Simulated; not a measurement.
# The band structure of TlBiSe₂

TlBiSe₂ (space group R3̄m, No. 166), a = 4.282 Å and c = 22.755 Å. The bands below were computed with LDA (a plane-wave cutoff of 420 eV and 6 × 6 × 6 k-points). Dots are the computed points. Zero is the top of the valence band.

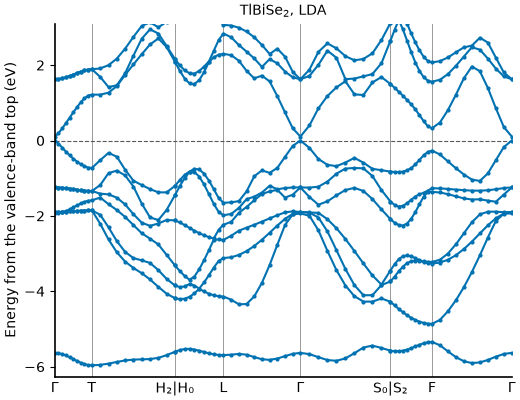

Both band edges lie at Γ on this path. The gap is 0.10 eV and direct on this path, to within 0.01 eV. The uppermost set of filled bands, six in number, spans 4.9 eV on these lines. A gap of 0.5 eV parts them from the next set. The run leaves out spin–orbit coupling, which for Bi and Tl splits and shifts bands noticeably.

| point | highest filled (eV) | lowest empty (eV) | difference (eV) |
| --- | --- | --- | --- |
| Γ | 0.00 | 0.10 | 0.10 |
| T | −0.73 | 1.22 | 1.95 |
| H₂ | −1.20 | 2.09 | 3.29 |
| H₀ | −1.20 | 2.09 | 3.29 |
| L | −1.65 | 2.30 | 3.95 |
| S₀ | −0.82 | 1.50 | 2.32 |
| S₂ | −0.82 | 1.50 | 2.32 |
| F | −0.27 | 0.32 | 0.59 |

Cost of the run (SCF and bands, LDA, TlBiSe2, 4 atoms, k-mesh 6×6×6, cutoff 420 eV): 11 s of wall time on 1 × NVIDIA H100 80GB HBM3 (shared by up to 6 runs) with 3 threads of AMD EPYC 7R13 (Zen 3), shared host.
